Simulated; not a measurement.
**Sensitivity of the G0W0 gap of CS2NF5 (P-1)**

A base run on CS2NF5 (P-1), then changed inputs.

Method: G0W0 on PBE, plane waves, PAW; PAW set soft_1.

## (1) Starting point

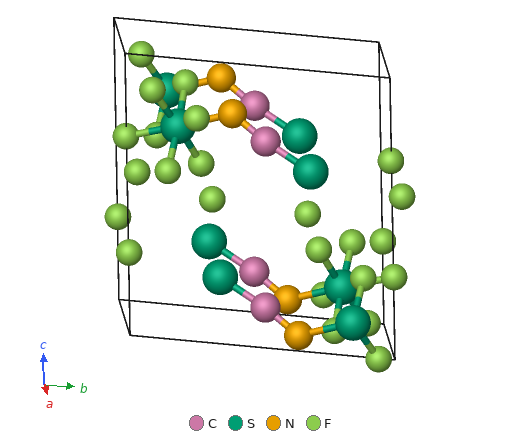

Start, viewed slightly off an axis; carbon pink, sulfur teal, nitrogen orange, fluorine green. 2×1×1 cells are drawn. Bonds to atoms that aren't drawn are left out. Some periodic images of atoms are drawn too.

Geometry: measured cell, ions relaxed with PBE. The runs that relaxed it are not among those shown.

## (2) The base run: 2×2×2 mesh, 494 empty bands, screening to 84 eV, PAW set soft_1 files

G0W0 replaces the xc potential by the self-energy, built once from these orbitals. Only a window of levels is corrected, while the sums run over the empty bands that the input names. This step takes PAW set soft_1 files.

The input, input.yaml:

```yaml
crystal:
  lattice:
    - [4.851, 0.0, 0.0]
    - [-0.2429962821, 7.4030130222, 0.0]
    - [-0.0929160701, -1.0366422871, 7.8775412009]
  atoms:
    - { symbol: C, position: [0.3704668563, 0.511281436, 0.7789674265] }
    - { symbol: C, position: [0.6295331437, 0.488718564, 0.2210325735] }
    - { symbol: S, position: [0.5069110792, 0.6743134807, 0.7030080864] }
    - { symbol: S, position: [0.4930889208, 0.3256865193, 0.2969919136] }
    - { symbol: S, position: [0.1123244275, 0.1912861656, 0.7728123248] }
    - { symbol: S, position: [0.8876755725, 0.8087138344, 0.2271876752] }
    - { symbol: "N", position: [0.2695326305, 0.3914099602, 0.8545470961] }
    - { symbol: "N", position: [0.7304673695, 0.6085900398, 0.1454529039] }
    - { symbol: F, position: [0.9498932602, 0.2824875867, 0.6277270521] }
    - { symbol: F, position: [0.0501067398, 0.7175124133, 0.3722729479] }
    - { symbol: F, position: [0.2661306003, 0.0907955868, 0.9117928285] }
    - { symbol: F, position: [0.7338693997, 0.9092044132, 0.0882071715] }
    - { symbol: F, position: [0.9605213198, -0.0004253749, 0.7012299471] }
    - { symbol: F, position: [0.0394786802, 1.0004253749, 0.2987700529] }
    - { symbol: F, position: [0.860244641, 0.2319621255, 0.89906027] }
    - { symbol: F, position: [0.139755359, 0.7680378745, 0.10093973] }
    - { symbol: F, position: [0.3582205304, 0.1401040865, 0.6410071536] }
    - { symbol: F, position: [0.6417794696, 0.8598959135, 0.3589928464] }
kpoints:
  mp_grid: { grid: [2, 2, 2] }
hamiltonian:
  xc: pbe
  pseudopotentials: { kind: paw, paw: { folder: soft_1 } }
scf:
  occupations: { method: fixed }
gw:
  n_empty_bands: 494
  ecut_chi: 84
  qp_bands: [v4, c4]
  qp_kpoints: band_edges
  screening: { model: contour_deformation }
```

Run with:

```
$ dft run input.yaml --threads 2 --pin off --max-ram 92160MiB --backend cuda --events-out ev --progress --plain --runs-dir out --devices 1 --max-vram 13GiB
```

Numbers of over 12 decimals in the logs are rounded to 6 here.

What it wrote:

```text
GPUs: using 1 of 1 available (devices: 1).
Engine: dft, x86_64-unknown-linux-gnu
Pseudopotentials: kind: paw
Pseudopotential: C, paw, valence charge 4, recommended cutoff 420 eV (normal), soft_1/C.paw
Pseudopotential: S, paw, valence charge 6, recommended cutoff 420 eV (normal), soft_1/S.paw
Pseudopotential: N, paw, valence charge 5, recommended cutoff 420 eV (normal), soft_1/N.paw
Pseudopotential: F, paw, valence charge 7, recommended cutoff 420 eV (normal), soft_1/F.paw
Functional definition: PBE
  parameter kappa = 0.804
  parameter beta = 0.066725
  exchange = pbe_x(kappa = kappa, mu = beta*pi^2/3)
  correlation = pbe_c(beta = beta)
device memory: the entry about to start is reckoned to put 3.1 GiB on a device that reports 45.1 GiB free (of which the cap on the GPU budget leaves the run 13.0 GiB)
GPU FFT provider: cuFFT
GPU libraries: cuBLAS 13.8.2, cuFFT 12.4.0, cuSOLVER 12.3.4
Crystal: 18 atoms, lattice volume = 282.898 Å³
Basis set: ecut = 420 eV, 5521 PW (Γ)
Bands: 74, of which v1, the nominal top of the filled ones, is band 56 counted from 1 (55 counted from 0)
Symmetry: 2 space group operations
Space group: P-1 (ITA 2), of the structure as read, at distance tolerance 6.6e-5 Å
k-points: 8
Non-local potential: C, projectors of the file, l = 0: 2, l = 1: 2, l = 2: 1
Non-local potential: S, projectors of the file, l = 0: 2, l = 1: 2, l = 2: 1
Non-local potential: N, projectors of the file, l = 0: 2, l = 1: 2, l = 2: 1
Non-local potential: F, projectors of the file, l = 0: 2, l = 1: 2, l = 2: 1
PAW form: soft (Blöchl's): semilocal exchange-correlation on the pseudo side does not see the compensation charge
PAW one-centre angular grid: C, 110 points (default); XC on 64 Gauss nodes
PAW one-centre angular grid: S, 110 points (default); XC on 64 Gauss nodes
PAW one-centre angular grid: N, 110 points (default); XC on 64 Gauss nodes
PAW one-centre angular grid: F, 110 points (default); XC on 64 Gauss nodes
Initial density: superposition of atomic densities (chi_scale 0.1, normalization cell, long waves 74 % of neutral atoms (reshape's long-wave potential 1.74 eV rms, cloud 1.62 Å wide))
Initial wavefunctions: pseudopotential atomic-orbital guess
GPU buffer pool allocated for 97200 grid points (all kernels)
GPU transforms: local potential and band sums: pruned to the plane-wave sphere, on 36×50×54
Functional: x = pbe(κ = 0.804, μ = 0.219515), c = pbe(β = 0.066725)
SCF iter   1: F=—  HF=-12965.677342 eV  |F-HF|=—  |Δ(HF+E_count)|=         —  Δρ=1.11e-1  dr2=4.86e1  ethr=3.10e-3  ⟨swp⟩=5.0  Hψ=2537  notcnv=0  defer=128
preconditioner: auto → Resta (q_TF=auto, 2.338 Å⁻¹)  ε∞=3.2  [insulator: Δε(μ)=1.913 eV  Ē_g=15.657 eV  n_scr=62 (ndim 8)  ℏωp=23.4 eV  f_vac=0.182  ε∞_Penn≈3.2]
[...]
NSCF: frozen V_eff on 8 k-points
[...]
device memory: the entry about to start is reckoned to put 4.1 GiB on a device that reports 45.0 GiB free (of which the cap on the GPU budget leaves the run 13.0 GiB)
NSCF: frozen V_eff on 8 k-points
G₀W₀ screening: q 1/8
[... further progress lines ...]
SCF converged after 12 iterations
Free energy (F): -12950.654122 eV
Harris-Foulkes:  -12950.654122 eV  (|F-HF|=8.68e-9)
Internal energy: -12950.654122 eV  (E = F + TS)
E sigma→0 (E₀):  -12950.654122 eV
Fermi energy:    0.803395 eV
--- Per-component energies (eV) ---
  E_band       = -960.495021
  E_kinetic    = 2839.753253
  E_local      = -11005.650427  (includes V_loc(G=0)·N_el)
  E_nonlocal   = 1121.311597
  E_hartree    = 4239.384602
  E_xc         = -1328.407725
  E_vxc        = -1572.165262  (∫ρ·V_xc dr)
  E_paw        = -4938.555608  (= ΣΔE_a)
  E_vpaw       = -822.533895  (= ΣTr[D̂ρ^β])
  E_aug_tail   = 0.008981  (compensation charges beyond the density's cutoff)
  E_ewald      = -3878.498795
  E_smearing   = -0.000000  (= −TS)
  E_closure    = 0.000000  (closes the sum)
  Σ components = -12950.654122   (vs F -12950.654122, Δ=0.00e0)
--- Band table (eV; the first three rows and the last of 8) ---
  k-point 0: bands = [... 52 lower, 0.0721, 0.1689, 0.7291, 0.7827, 3.7455, 4.0670, 5.4064, 5.4998, ... 14 higher]
  k-point 1: bands = [... 52 lower, -0.0635, 0.4030, 0.6799, 0.7428, 3.8002, 4.0257, 5.2734, 5.6118, ... 14 higher]
  k-point 2: bands = [... 52 lower, 0.0886, 0.1456, 0.7840, 0.8034, 3.8109, 3.8486, 5.6046, 5.6442, ... 14 higher]
  k-point 7: bands = [... 52 lower, -0.2162, 0.5192, 0.6690, 0.7007, 3.8945, 3.9319, 5.5778, 5.6331, ... 14 higher]
--- G₀W₀: contour deformation, 6 samples at zero and on the imaginary axis and 1 off it, 8 q-points, 494 empty bands' worth ---
  eigenvalues of the whole cell's RPA ε∞ on this k-mesh (on a slab, of 1 + 4πα/V) = 1.9047, 1.9595, 2.8227; static W/v taken at q = 0 is 0.460596
  gw.qp_kpoints: band_edges: 8 of 8 stored k-points solved, in 1 pass; an edge of the gap read off the rows below is read off those points alone
    ik  band        ε_KS         Σx   Σc(E_QP)       V_xc       Z   E_QP_lin       E_QP  E_QP is
     0    53      0.0721   -19.4094     2.0430   -15.9387  0.7928    -1.3857    -1.3556  root
     0    54      0.1689   -19.6776     2.0192   -16.2491  0.7937    -1.2689    -1.2405  root
     0    55      0.7291   -19.2921     1.9318   -15.8872  0.7982    -0.7730    -0.7439  root
     0    56      0.7827   -19.4366     1.9444   -16.0233  0.7983    -0.7146    -0.6862  root
     0    57      3.7455   -14.4347    -3.0822   -19.8170  0.8167     6.1130     6.0455  root
     0    58      4.0670   -13.9253    -3.0579   -19.2645  0.8104     6.4260     6.3484  root
     0    59      5.4064   -10.3635    -3.5105   -15.9011  0.8166     7.4893     7.4334  root
     0    60      5.4998   -12.9432    -3.6666   -18.9643  0.8040     7.9514     7.8542  root
[...]
7    57      3.8945   -14.1738    -3.0492   -19.5254  0.8136     6.2667     6.1968  root
     7    58      3.9319   -13.8482    -3.0463   -19.1647  0.8122     6.2715     6.2020  root
     7    59      5.5778   -12.9578    -3.6952   -19.0256  0.8042     8.0482     7.9504  root
     7    60      5.6331   -10.7792    -3.3850   -16.3207  0.8096     7.8555     7.7896  root
```

Elapsed: 33 s, on 1 × NVIDIA H100 80GB HBM3 (shared by 6 runs) with 2 threads of AMD EPYC 7R13 (Zen 3), shared host; peak memory 1.8 GiB.

This step gave:

| Quantity | Value |
| --- | --- |
| bands summed | 550 |
| RPA ε∞ on this mesh (eigenvalues) | 1.905, 1.960, 2.823 |
| plane waves in the screening matrix | 503 |
| q-points in the mesh | 8 |
| G0W0 gap on the mesh | 6.670 eV |
| k of the valence top | 0, -0.5, 0 |
| k of the conduction bottom | 0, -0.5, -0.5 |
| starting gap on the mesh | 2.921 eV |
| Z at the valence top | 0.7985 |
| Z at the conduction bottom | 0.8157 |
| least direct G0W0 gap on the computed points | 6.682 eV |

The gap on the mesh goes from 2.92 eV to 6.67 eV, a correction of +3.75 eV. Between the two edge states, bare exchange in place of the xc potential would open the gap by 8.73 eV, and correlation takes back 4.98 eV.

## (3) Variant: accuracy level

input.yaml: that of step 2 with these lines changed.

```diff
@@ -32,4 +32,4 @@
 gw:
-  n_empty_bands: 494
-  ecut_chi: 84
+  n_empty_bands: 642
+  ecut_chi: 100
   qp_bands: [v4, c4]
@@ -37 +37,2 @@
   screening: { model: contour_deformation }
+accuracy: high
```

What it wrote:

```text
GPUs: using 1 of 1 available (devices: 1).
[...]
GPU FFT provider: cuFFT
GPU libraries: cuBLAS 13.8.2, cuFFT 12.4.0, cuSOLVER 12.3.4
Crystal: 18 atoms, lattice volume = 282.898 Å³
Basis set: ecut = 420 eV, 5521 PW (Γ)
Bands: 74, of which v1, the nominal top of the filled ones, is band 56 counted from 1 (55 counted from 0)
[... 1 set-up line as in the run before ...]
[...]
k-points: 8
[...]
GPU buffer pool allocated for 153600 grid points (all kernels)
[...]
SCF iter   1: F=—  HF=-12965.676985 eV  |F-HF|=—  |Δ(HF+E_count)|=         —  Δρ=1.11e-1  dr2=4.86e1  ethr=3.10e-3  ⟨swp⟩=5.0  Hψ=2537  notcnv=0  defer=128
[...]
SCF iter  12: F=-12950.653839 eV  HF=-12950.653839 eV  |F-HF|=8.76e-9  |Δ(HF+E_count)|=   8.53e-8  Δρ=4.10e-6  dr2=5.64e-8  ethr=8.93e-11  ⟨swp⟩=14.1  Hψ=3640  notcnv=0
SCF 1 converged in 12 iterations: F = -12950.653839 eV  dr2 = 5.64e-8
[...]
NSCF: frozen V_eff on 8 k-points
[...]
G₀W₀ screening: q 1/8
[... further progress lines ...]
SCF converged after 12 iterations
Free energy (F): -12950.653839 eV
[...]
Internal energy: -12950.653839 eV  (E = F + TS)
E sigma→0 (E₀):  -12950.653839 eV
Fermi energy:    0.803406 eV
[...]
--- Band table (eV; the first three rows and the last of 8) ---
  k-point 0: bands = [... 52 lower, 0.0721, 0.1689, 0.7292, 0.7827, 3.7456, 4.0670, 5.4064, 5.4998, ... 14 higher]
  k-point 1: bands = [... 52 lower, -0.0635, 0.4031, 0.6799, 0.7428, 3.8002, 4.0257, 5.2734, 5.6118, ... 14 higher]
  k-point 2: bands = [... 52 lower, 0.0886, 0.1456, 0.7841, 0.8034, 3.8109, 3.8486, 5.6046, 5.6442, ... 14 higher]
  k-point 7: bands = [... 52 lower, -0.2162, 0.5192, 0.6690, 0.7007, 3.8945, 3.9319, 5.5778, 5.6331, ... 14 higher]
[...]
`?` marks the rows in doubt; gw_qp.tsv's column doubts and the gw_qp event give each row's grounds
[...]
0    53      0.0721   -19.4094     1.9656   -15.9387  0.7911    -1.4667    -1.4330  root
     0    54      0.1689   -19.6776     1.9411   -16.2491  0.7920    -1.3505    -1.3186  root
     0    55      0.7292   -19.2921     1.8494   -15.8872  0.7966    -0.8587    -0.8263  root
     0    56      0.7827   -19.4366     1.8610   -16.0233  0.7967    -0.8013    -0.7696  root
     0    57      3.7456   -14.4347    -3.1623   -19.8170  0.8144     6.0239     5.9655  root
     0    58      4.0670   -13.9253    -3.1413   -19.2645  0.8082     6.3299     6.2649  root
     0    59      5.4064   -10.3634    -3.6060   -15.9010  0.8152     7.4013     7.3379  root
     0    60      5.4998   -12.9433    -3.7795   -18.9644  0.8026     7.8580     7.7414  root ?
     1    53     -0.0635   -19.8254     2.1315   -16.1886  0.7902    -1.6041    -1.5688  root
[...]
2    59      5.6046   -12.4407    -3.7742   -18.3759  0.8003     7.8765     7.7656  root ?
[...]
3    59      5.5721   -12.3657    -3.7767   -18.3166  0.8052     7.8490     7.7463  root ?
[...]
6    60      5.6800   -12.2256    -3.7514   -18.1819  0.8024     7.9876     7.8849  root ?
[...]
7    56      0.7007   -19.4418     1.9058   -15.9871  0.7975    -0.8800    -0.8482  root
     7    57      3.8945   -14.1738    -3.1328   -19.5254  0.8114     6.1730     6.1133  root
     7    58      3.9319   -13.8482    -3.1308   -19.1647  0.8100     6.1768     6.1176  root
     7    59      5.5778   -12.9578    -3.8074   -19.0256  0.8028     7.9546     7.8381  root ?
     7    60      5.6331   -10.7793    -3.4921   -16.3208  0.8080     7.7518     7.6826  root
```

Run time: 19 s. Hardware: 1 × NVIDIA H100 80GB HBM3 (shared by 6 runs) with 2 threads; peak memory 2.2 GiB.

The G0W0 gap on the mesh is 6.671 eV.

Against the base:

| setting | base | variant |
| --- | --- | --- |
| empty bands | 494 | 642 |
| screening cutoff (eV) | 84 | 100 |
| accuracy | - | high |

| quantity | variant | base |
| --- | --- | --- |
| starting gap on the mesh | 2.921 | 2.921 |
| G0W0 gap on the mesh | 6.671 | 6.670 |
| least direct G0W0 gap on the computed points | 6.682 | 6.682 |
| Z at the valence top | 0.797 | 0.798 |
| Z at the conduction bottom | 0.813 | 0.816 |

## (4) Variant: static remainder

This step: G0W0 on PBE, plane waves, norm-conserving pseudopotentials.

input.yaml: that of step 3 with these lines changed.

```diff
@@ -28,3 +28,3 @@
   xc: pbe
-  pseudopotentials: { kind: paw, paw: { folder: soft_1 } }
+  pseudopotentials: { kind: nc }
 scf:
@@ -32,3 +32,3 @@
 gw:
-  n_empty_bands: 642
+  n_empty_bands: 298
   ecut_chi: 100
@@ -37,2 +37,2 @@
   screening: { model: contour_deformation }
-accuracy: high
+  static_remainder: true
```

What it wrote:

```text
Warning: gw takes pair_densities: pseudo, which can misplace gaps by tens of per cent, since gw.static_remainder lacks the terms of the atoms
GPUs: using 1 of 1 available (devices: 1).
[...]
GPU FFT provider: cuFFT
GPU libraries: cuBLAS 13.8.2, cuFFT 12.4.0, cuSOLVER 12.3.4
Crystal: 18 atoms, lattice volume = 282.898 Å³
Basis set: ecut = 1320 eV, 30817 PW (Γ)
Bands: 74, of which v1, the nominal top of the filled ones, is band 56 counted from 1 (55 counted from 0)
[... 1 set-up line as in the run before ...]
[...]
k-points: 8
[...]
GPU buffer pool allocated for 518400 grid points (all kernels)
[...]
SCF iter   1: F=—  HF=-8954.825324 eV  |F-HF|=—  |Δ(HF+E_count)|=         —  Δρ=1.17e-1  dr2=4.96e1  ethr=3.10e-3  ⟨swp⟩=6.6  Hψ=2885  notcnv=0  defer=122
[...]
SCF iter  12: F=-8939.360381 eV  HF=-8939.360381 eV  |F-HF|=5.87e-9  |Δ(HF+E_count)|=   2.47e-8  Δρ=3.08e-6  dr2=3.44e-8  ethr=8.93e-11  ⟨swp⟩=3.0  Hψ=2160  notcnv=0
SCF 1 converged in 12 iterations: F = -8939.360381 eV  dr2 = 3.44e-8
[...]
G₀W₀ screening: q 1/8
[... further progress lines ...]
SCF converged after 12 iterations
Free energy (F): -8939.360381 eV
[...]
Internal energy: -8939.360381 eV  (E = F + TS)
E sigma→0 (E₀):  -8939.360381 eV
Fermi energy:    0.811401 eV
[...]
--- Band table (eV; the first three rows and the last of 8) ---
  k-point 0: bands = [... 52 lower, 0.0857, 0.1829, 0.7371, 0.7908, 3.7305, 4.0594, 5.3988, 5.4800, ... 14 higher]
  k-point 1: bands = [... 52 lower, -0.0490, 0.4172, 0.6878, 0.7503, 3.7875, 4.0173, 5.2544, 5.6099, ... 14 higher]
  k-point 2: bands = [... 52 lower, 0.1021, 0.1601, 0.7917, 0.8114, 3.7994, 3.8368, 5.5891, 5.6511, ... 14 higher]
  k-point 7: bands = [... 52 lower, -0.2017, 0.5325, 0.6763, 0.7080, 3.8828, 3.9249, 5.5584, 5.6323, ... 14 higher]
[...]
static-remainder magnitude (band-truncation diagnostic): 1.0053 eV
[...]
0    53      0.0857   -18.0160     1.8550   -14.4552  0.7900    -1.6685    -1.6201  root
     0    54      0.1829   -18.2633     1.8257   -14.7428  0.7909    -1.5581    -1.5119  root
     0    55      0.7371   -17.8484     1.7276   -14.3530  0.7958    -1.0768    -1.0306  root
     0    56      0.7908   -17.9729     1.7360   -14.4688  0.7959    -1.0226    -0.9773  root
     0    57      3.7305   -12.1974    -3.3945   -17.5323  0.8140     5.7132     5.6709  root
     0    58      4.0594   -11.9076    -3.3673   -17.2046  0.8076     6.0358     5.9890  root
     0    59      5.3988    -8.8443    -3.7644   -14.2841  0.8145     7.1104     7.0743  root
     0    60      5.4800   -10.8868    -3.9539   -16.8104  0.8020     7.5096     7.4496  root
[...]
7    57      3.8828   -12.0531    -3.3592   -17.3564  0.8109     5.8701     5.8269  root
     7    58      3.9249   -11.8340    -3.3546   -17.1065  0.8095     5.8859     5.8428  root
     7    59      5.5584   -10.9134    -3.9859   -16.8884  0.8023     7.6080     7.5475  root
     7    60      5.6323    -9.5388    -3.6869   -15.0318  0.8069     7.4802     7.4384  root
```

Elapsed: 26 s, on 1 × NVIDIA H100 80GB HBM3 (shared by 6 runs) with 2 threads; peak memory 3.2 GiB.

Against the base:

| setting | base | variant |
| --- | --- | --- |
| files | PAW set soft_1 | norm-conserving |
| empty bands | 494 | 298 |
| screening cutoff (eV) | 84 | 100 |
| static remainder | - | true |

| quantity | variant | base |
| --- | --- | --- |
| starting gap on the mesh | 2.901 | 2.921 |
| G0W0 gap on the mesh | 6.597 | 6.670 |
| least direct G0W0 gap on the computed points | 6.606 | 6.682 |
| Z at the valence top | 0.796 | 0.798 |
| Z at the conduction bottom | 0.813 | 0.816 |

## (5) Outcome

```
base             : 6.67 eV, 33 s
accuracy level   : 6.67 eV, 19 s
static remainder : 6.60 eV, 26 s
```

What this shows: Accuracy level: the gap moves by +0.001 eV. The variant differs from the base in empty bands, screening cutoff and accuracy together, so the change can't be laid to one of them. Static remainder: the gap moves by −0.07 eV (the plane-wave cutoff goes from 420 to 1320 eV); such settings are too crude to quote. The variant differs from the base in files, empty bands, screening cutoff and static remainder together, so the change can't be laid to one of them. This option needs pseudo pair densities, which the log warns can misplace gaps. All runs here use a coarse mesh and modest cutoffs; they test settings and are not final values. The 2×2×2 mesh is coarse for this cell (its supercell is 10 Å along the shortest edge). The RPA ε∞ on it, from the PBE start, is 1.90, 1.96 and 2.82; such meshes misread the long-range screening, most where the gap is narrow.

[Paths, hosts, dates, memory and timing lines, banners, echoed tables and standing remarks are left out of the program output.]

[Logs are printed without paths, hosts, clocks, repeated set-up lines and the standing remarks that a program may print on its own settings, such as how far it seeks lower states.]

[Runs of the session that timed out or met a known fault of the program may be left out.]

[Cells called generated may have been cut or substituted from an entry of the Crystallography Open Database or the Materials Project.]

[Hosts, paths, dates, database ids (printed as entryN), source tags and the programs' standing remarks are cut or masked in the printed files.]
